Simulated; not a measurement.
**Run report: Pt$_{2}$Te$_{3}$, single-point calculation**

- system: Pt$_{2}$Te$_{3}$ (R-3m, 10 atoms in the cell)
- method: DFT PBE, scalar-relativistic, plane waves, PAW; levels and slopes on a dense k mesh at the converged density, no spin polarisation

The structure derives from an entry of the Crystallography Open Database.

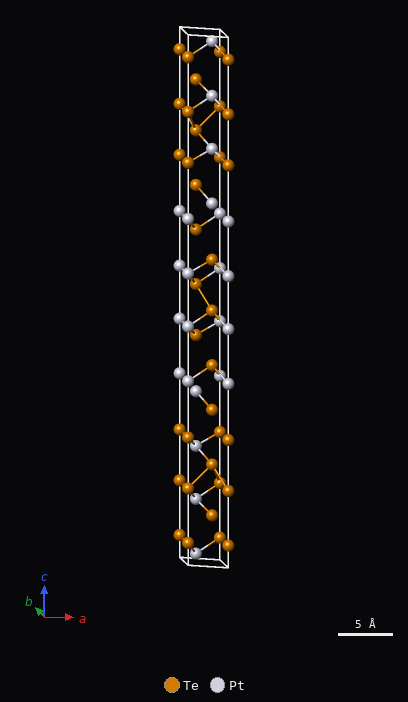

The input geometry (ball-and-stick view of the cell 3 times as large as that of the calculation, set on its symmetry axes, seen slightly off an axis).

**Input**
```yaml
crystal:
  lattice:
    - [2.0015, 1.15556656, 16.96333333]
    - [-2.0015, 1.15556656, 16.96333333]
    - [0.0, -2.31113313, 16.96333333]
  atoms:
    - { symbol: Te, position: [0.145, 0.145, 0.145] }
    - { symbol: Te, position: [0.855, 0.855, 0.855] }
    - { symbol: Te, position: [0.042, 0.042, 0.042] }
    - { symbol: Te, position: [0.958, 0.958, 0.958] }
    - { symbol: Te, position: [0.241, 0.241, 0.241] }
    - { symbol: Te, position: [0.759, 0.759, 0.759] }
    - { symbol: Pt, position: [0.347, 0.347, 0.347] }
    - { symbol: Pt, position: [0.653, 0.653, 0.653] }
    - { symbol: Pt, position: [0.45, 0.45, 0.45] }
    - { symbol: Pt, position: [0.55, 0.55, 0.55] }
basis:
  ecutwfc: 420
kpoints:
  mp_grid: { grid: [12, 12, 12] }
hamiltonian:
  xc: pbe
scf:
  occupations: { method: gaussian, width: 0.05 }
output:
  forces: true
  eigenvalues: true
  eigenstates:
    nscf_kmesh: { grid: [18, 18, 18] }
    top_band: c6
    de_dk: true
    localisation: true
  stress: true
checkpoint:
  write: ck
  compress: false
  write_wavefunctions: false
  write_every: 100000
```

Machine: 4 threads of Intel Xeon (Granite Rapids), 32 GiB of memory available, shared host.

Launched with:
```bash
dft run input.yaml --threads 4 --pin off --max-ram 9216MiB --backend cpu --events-out ev --progress --plain --runs-dir out
```

**What the program printed**
```
basis.fft_grid_basis auto: the FFT boxes are laid along the combinations [[1, 0, -1], [0, 1, -1], [0, 0, 1]] of the cell's own vectors, 4.003, 4.003 and 17.120 Å long. The dense box has 27×27×120 points. Along the cell's own vectors, as sized, it would have 120×120×120, 19.75 times as many. Of the 12 symmetry operations that the crystal satisfies within crystal.symmetry.tolerance (time reversal apart; of a slab, those that keep its plane) the dense box along the cell's own vectors carries 12, and the one as laid loses 8 of those. basis.fft_grid_basis: typed keeps the cell's own vectors: state it where this run's energies or levels are differenced outside the engine with another run's, or held beside a run that keeps those vectors.
Engine: dft, x86_64-unknown-linux-gnu
Pseudopotentials: kind: paw
Pseudopotential: Te, paw, valence charge 16, recommended cutoff 420 eV (normal), Te.paw
Pseudopotential: Pt, paw, valence charge 18, recommended cutoff 420 eV (normal), Pt.paw
Functional definition: PBE
  parameter kappa = 0.804
  parameter beta = 0.06672455060314922
  exchange = pbe_x(kappa = kappa, mu = beta*pi^2/3)
  correlation = pbe_c(beta = beta)
Crystal: 10 atoms, lattice volume = 235.404 Å³
Basis set: ecut = 420 eV, 4641 PW (Γ), FFT grids on a1−a3, a2−a3, a3, exchange–correlation on 54×54×240 points (8 copies of the dense FFT grid, shifted against one another)
Bands: 101, of which v1, the nominal top of the filled ones, is band 84 counted from 1 (83 counted from 0)
Symmetry: 12 space group operations
Space group: R-3m (ITA 166), of the structure as read, at distance tolerance 6.2e-5 Å
k-points: 189 of 1728
Non-local potential: Te, projectors of the file, l = 0: 2, l = 1: 2, l = 2: 2, l = 3: 2
Non-local potential: Pt, projectors of the file, l = 0: 3, l = 1: 2, l = 2: 2, l = 3: 1
PAW form: soft (Blöchl's): semilocal exchange-correlation on the pseudo side does not see the compensation charge
PAW one-centre angular grid: Te, 590 points (default); XC on 64 Gauss nodes
PAW one-centre angular grid: Pt, 590 points (default); XC on 64 Gauss nodes
Initial density: superposition of atomic densities (neutral atoms: chi_scale 0, normalization atom), corrected by the library's trained network
Initial wavefunctions: pseudopotential atomic-orbital guess
Functional: x = pbe(κ = 0.804, μ = 0.2195149727645171), c = pbe(β = 0.06672455060314922)
SCF iter   1: F=—  HF=-91974.877418 eV  |F-HF|=—  |Δ(HF+E_count)|=         —  Δρ=3.74e-3  dr2=5.64e-2  ethr=1.77e-3  ⟨swp⟩=6.0  Hψ=71571  notcnv=0  defer=327
preconditioner: auto → LDOS  [metal: Δε(μ)=0.005 eV  Ē_g=8.746 eV  σ=0.050 eV  W_gap=0.06  n_scr=72 (ndim 8)  ℏωp=21.1 eV  f_vac=0.011  D(μ)=2.85/eV (n_scr^D=6)  β→1.0]
SCF iter   2: F=—  HF=-91974.884628 eV  |F-HF|=—  |Δ(HF+E_count)|=   7.21e-3  Δρ=3.16e-3  dr2=7.44e-2  ethr=3.36e-5  ⟨swp⟩=2.1  Hψ=38234  notcnv=0  defer=1918
SCF iter   3: F=—  HF=-91974.873859 eV  |F-HF|=—  |Δ(HF+E_count)|=   1.08e-2  Δρ=6.70e-4  dr2=1.95e-3  ethr=3.36e-5  ⟨swp⟩=2.0  Hψ=31314  notcnv=0  defer=1918
SCF iter   4: F=—  HF=-91974.873446 eV  |F-HF|=—  |Δ(HF+E_count)|=   4.13e-4  Δρ=1.25e-4  dr2=5.24e-5  ethr=1.16e-6  ⟨swp⟩=2.1  Hψ=31806  notcnv=0  defer=1918
SCF iter   5: F=—  HF=-91974.873416 eV  |F-HF|=—  |Δ(HF+E_count)|=   2.92e-5  Δρ=2.97e-5  dr2=3.75e-6  ethr=3.12e-8  ⟨swp⟩=2.0  Hψ=29470  notcnv=0  defer=1918
SCF iter   6: F=—  HF=-91974.873479 eV  |F-HF|=—  |Δ(HF+E_count)|=   6.26e-5  Δρ=7.43e-6  dr2=2.06e-7  ethr=2.23e-9  ⟨swp⟩=2.0  Hψ=26241  notcnv=0  defer=1915
SCF iter   7: F=—  HF=-91974.873479 eV  |F-HF|=—  |Δ(HF+E_count)|=   4.71e-8  Δρ=3.04e-6  dr2=3.22e-8  ethr=1.23e-10  ⟨swp⟩=2.0  Hψ=23480  notcnv=0  defer=1915
SCF iter   8: F=—  HF=-91974.873479 eV  |F-HF|=—  |Δ(HF+E_count)|=   1.57e-9  Δρ=7.52e-7  dr2=1.53e-9  ethr=1.92e-11  ⟨swp⟩=2.0  Hψ=23130  notcnv=0  defer=1915
SCF iter   9: F=—  HF=-91974.873479 eV  |F-HF|=—  |Δ(HF+E_count)|=  6.84e-10  Δρ=2.01e-7  dr2=1.08e-10  ethr=1.00e-12  ⟨swp⟩=2.0  Hψ=24019  notcnv=0  defer=1915
SCF iter  10: F=-91974.873479 eV  HF=-91974.873479 eV  |F-HF|=1.46e-11  |Δ(HF+E_count)|=  7.28e-11  Δρ=4.91e-8  dr2=5.32e-12  ethr=1.00e-12  ⟨swp⟩=12.6  Hψ=107972  notcnv=0
SCF 1 converged in 10 iterations: F = -91974.873479 eV  dr2 = 5.32e-12
  greatest PAW one-centre occupation: 1.000 electrons in one spin orbital (limit 2), on the Pt atom at site 9 (counted from 0), in its partial waves of l = 0
```

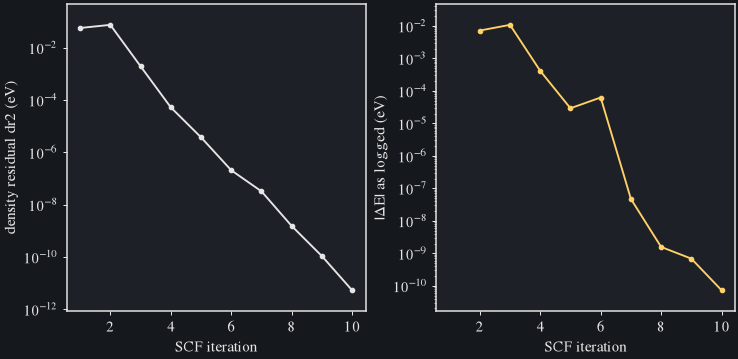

Convergence of the self-consistent field: density residual dr2 and size of the energy change against the SCF iteration. The residual falls almost steadily, with no more than small rises.

```
NSCF: frozen V_eff on 580 k-points
SCF converged after 10 iterations
Free energy (F): -91974.873479 eV
Harris-Foulkes:  -91974.873479 eV  (|F-HF|=1.46e-11)
Internal energy: -91974.869908 eV  (E = F + TS)
E sigma→0 (E₀):  -91974.871693 eV
Entropy (-TS):   -0.003571 eV (-0.357 meV/atom)
Fermi energy:    14.184811 eV
--- Per-component energies (eV) ---
  E_band       = -2293.933707
  E_kinetic    = 3643.351398
  E_local      = -15529.751156  (includes V_loc(G=0)·N_el)
  E_nonlocal   = -1063.896305
  E_hartree    = 7968.491710
  E_xc         = -1797.488309
  E_vxc        = -1842.566767  (∫ρ·V_xc dr)
  E_paw        = -65792.443547  (= ΣΔE_a)
  E_vpaw       = -3438.054027  (= ΣTr[D̂ρ^β])
  E_aug_tail   = -0.000210  (compensation charges beyond the density's cutoff)
  E_ewald      = -19403.133488
  E_smearing   = -0.003571  (= −TS)
  E_closure    = -0.000000  (closes the sum)
  Σ components = -91974.873479   (vs F -91974.873479, Δ=0.00e0)
--- Forces (eV/Å), atoms counted from 1 ---
  atom   1  Te     0.00000000     0.00000000    -0.54708327
  atom   2  Te     0.00000000    -0.00000000     0.54708327
  atom   3  Te     0.00000000     0.00000000    -1.25523937
  atom   4  Te     0.00000000    -0.00000000     1.25523937
  atom   5  Te     0.00000000    -0.00000000     1.37506174
  atom   6  Te     0.00000000     0.00000000    -1.37506174
  atom   7  Pt     0.00000000    -0.00000000     1.01308555
  atom   8  Pt     0.00000000     0.00000000    -1.01308555
  atom   9  Pt     0.00000000    -0.00000000     1.35118275
  atom  10  Pt     0.00000000     0.00000000    -1.35118275
  max |Σ_I F_I| component: 4.44e-16 eV/Å
--- Stress (GPa, compression-positive) ---
        4.128648       0.000000       0.000000
        0.000000       4.128648       0.000000
        0.000000       0.000000       2.588808
  P = ⅓ Tr σ = 3.6154 GPa (36.154 kbar)
--- Band table (eV; the first three rows and the last of 189) ---
  k-point 0: bands = ["-84.9713", "-84.9713", "-83.9070", "-83.8824", "-39.2525", "-39.2525", "-39.2525", "-39.2525", "-39.1433", "-39.1433", "-38.2310", "-38.2310", "-38.1051", "-38.0793", "-38.0793", "-38.0080", "-23.4486", "-23.4486", "-23.4397", "-23.4261", "-23.4232", "-23.4232", "-23.4066", "-23.4066", "-23.4022", "-23.4022", "-23.3920", "-23.3920", "-23.3918", "-23.3918", "-23.3846", "-23.3846", "-23.3814", "-23.3814", "-23.3814", "-23.3814", "-23.0509", "-23.0509", "-23.0509", "-23.0509", "-23.0337", "-23.0337", "-23.0336", "-23.0336", "-23.0269", "-23.0261", "-0.0916", "0.5330", "1.3654", "2.1754", "2.3400", "3.5124", "7.3881", "8.3178", "8.3178", "8.3854", "8.3854", "8.7087", "8.9515", "9.3391", "9.3391", "10.0464", "10.0739", "10.0739", "10.3025", "10.3025", "10.3308", "10.3308", "11.3696", "11.6231", "11.6231", "11.9305", "12.6573", "12.7699", "12.7699", "12.9049", "12.9049", "13.0775", "13.5169", "13.6146", "13.6146", "14.6719", "14.6719", "15.5044", "15.6583", "15.6583", "15.7514", "15.7514", "16.2996", "16.6134", "16.6134", "16.9838", "17.8566", "18.8247", "19.2464", "19.5209", "19.5209", "19.9252", "20.0539", "20.0539", "20.1998"]
  k-point 1: bands = ["-84.9713", "-84.9713", "-83.9067", "-83.8828", "-39.2527", "-39.2527", "-39.2526", "-39.2526", "-39.1433", "-39.1432", "-38.2321", "-38.2312", "-38.1158", "-38.0783", "-38.0691", "-38.0075", "-23.4487", "-23.4485", "-23.4391", "-23.4264", "-23.4231", "-23.4227", "-23.4067", "-23.4066", "-23.4024", "-23.4020", "-23.3921", "-23.3920", "-23.3919", "-23.3917", "-23.3845", "-23.3845", "-23.3815", "-23.3814", "-23.3813", "-23.3812", "-23.0509", "-23.0509", "-23.0507", "-23.0507", "-23.0337", "-23.0336", "-23.0336", "-23.0335", "-23.0267", "-23.0260", "-0.0138", "0.6075", "1.4174", "2.2137", "2.3829", "3.4775", "7.4702", "8.1982", "8.2666", "8.3542", "8.4286", "8.8141", "9.0939", "9.3475", "9.3943", "10.0044", "10.0710", "10.1587", "10.2142", "10.2444", "10.2707", "10.2954", "11.3381", "11.4152", "11.5295", "11.6975", "12.4373", "12.6320", "12.7575", "12.7826", "12.8460", "12.8716", "13.5280", "13.5395", "13.9601", "14.4032", "14.6728", "14.7145", "15.1583", "15.7260", "15.9141", "15.9538", "16.2373", "16.3554", "16.6530", "17.5161", "18.2566", "18.8341", "19.1917", "19.2973", "19.7104", "20.0313", "20.3012", "20.3117", "20.4287"]
  k-point 2: bands = ["-84.9713", "-84.9713", "-83.9056", "-83.8839", "-39.2534", "-39.2534", "-39.2527", "-39.2527", "-39.1432", "-39.1432", "-38.2353", "-38.2319", "-38.1334", "-38.0754", "-38.0531", "-38.0063", "-23.4488", "-23.4479", "-23.4375", "-23.4273", "-23.4227", "-23.4213", "-23.4069", "-23.4068", "-23.4033", "-23.4016", "-23.3925", "-23.3924", "-23.3917", "-23.3914", "-23.3841", "-23.3841", "-23.3816", "-23.3815", "-23.3809", "-23.3808", "-23.0509", "-23.0509", "-23.0500", "-23.0500", "-23.0340", "-23.0338", "-23.0336", "-23.0335", "-23.0264", "-23.0256", "0.2144", "0.8236", "1.5628", "2.3309", "2.4925", "3.3785", "7.6672", "7.9757", "8.2121", "8.4537", "8.5466", "9.0107", "9.1310", "9.3843", "9.4403", "9.7842", "9.9517", "10.0376", "10.1004", "10.2157", "10.2170", "10.4100", "10.9997", "11.1485", "11.2891", "11.3113", "12.1390", "12.3489", "12.5732", "12.5957", "12.7044", "12.8055", "13.1213", "13.3760", "13.4332", "13.8738", "14.3750", "14.7361", "15.2027", "15.2323", "15.4090", "15.8073", "15.8803", "16.5323", "17.0088", "17.9623", "18.3157", "18.8167", "19.3667", "19.6478", "19.9216", "20.0954", "20.2391", "20.6202", "20.9647"]
  k-point 188: bands = ["-84.9713", "-84.9713", "-83.9070", "-83.8824", "-39.2525", "-39.2525", "-39.2525", "-39.2525", "-39.1433", "-39.1433", "-38.2310", "-38.2310", "-38.1051", "-38.0793", "-38.0793", "-38.0080", "-23.4486", "-23.4486", "-23.4397", "-23.4261", "-23.4232", "-23.4232", "-23.4066", "-23.4066", "-23.4022", "-23.4022", "-23.3920", "-23.3920", "-23.3918", "-23.3918", "-23.3846", "-23.3846", "-23.3814", "-23.3814", "-23.3814", "-23.3814", "-23.0509", "-23.0509", "-23.0509", "-23.0509", "-23.0337", "-23.0337", "-23.0336", "-23.0336", "-23.0269", "-23.0261", "-0.0893", "0.5162", "1.5028", "1.8187", "2.6621", "3.4089", "7.7370", "7.9546", "8.3178", "8.3178", "8.3854", "8.3854", "9.3391", "9.3391", "9.5861", "9.8638", "10.0739", "10.0739", "10.3027", "10.3027", "10.3305", "10.3305", "11.3697", "11.6226", "11.6226", "12.1381", "12.3039", "12.7873", "12.7873", "12.7896", "12.8904", "12.8904", "13.5970", "13.5970", "14.5575", "14.5874", "14.7801", "14.7801", "15.2905", "15.2905", "16.2593", "16.2593", "16.3666", "16.3666", "16.6082", "17.0435", "17.8363", "18.6601", "19.5105", "19.5972", "19.5972", "19.6259", "19.9905", "19.9905", "20.1586"]
--- Fermi surface from the table of eigenstates, both spin states counted (twice the sheets' area in a run without spin) ---
  How far the three rows differ hints at the mesh's error and does not bound it.
  reading                E - E_F (eV)   area (Å⁻²)  resistivity times mean free path along x, y, z (Ω·m²), under one mean free path over the surface
  by tetrahedra                0.0054       12.952  2.0984e-15  2.0984e-15  3.1457e-15
  by the states' slopes        0.0127       12.185  2.2096e-15  2.2096e-15  3.4409e-15
  on every second point       -0.0100       11.597  2.6080e-15  2.6080e-15  2.6946e-15
```

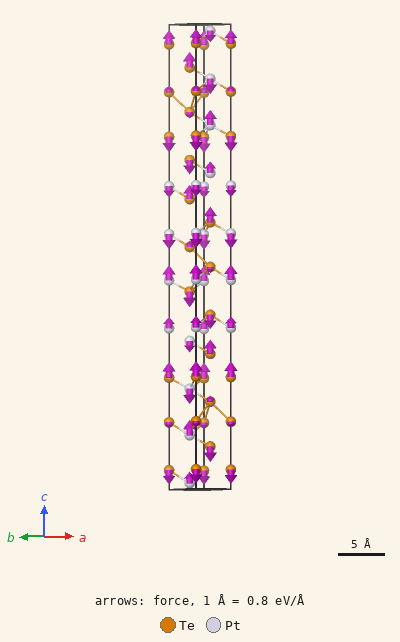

Forces on the atoms as pink arrows (ball-and-stick view of the cell 3 times as large as that of the calculation, set on its symmetry axes, seen at an oblique angle). The largest act on Te5, Te6 (1.38 eV/Å); Pt9, Pt10 (1.35 eV/Å); Te3, Te4 (1.26 eV/Å); Pt7, Pt8 (1.01 eV/Å), among others. Atoms are counted from 1 in the order of the input and aren't labelled in the picture. The geometry is not a stationary point of this energy.

**Key numbers**

- outcome: converged
- space group (tolerance 0.01 Å): R-3m (166)
- electrons treated: 168
- free energy: −91974.8735 eV
- Fermi energy: 14.185 eV
- pressure: 3.62 GPa
- largest force (length of the vector): 1.375 eV/Å
- wall time: 2 min (CPU time 8 min)
- peak memory: 4.9 GiB

Spin–orbit coupling is left out, which matters for Pt.
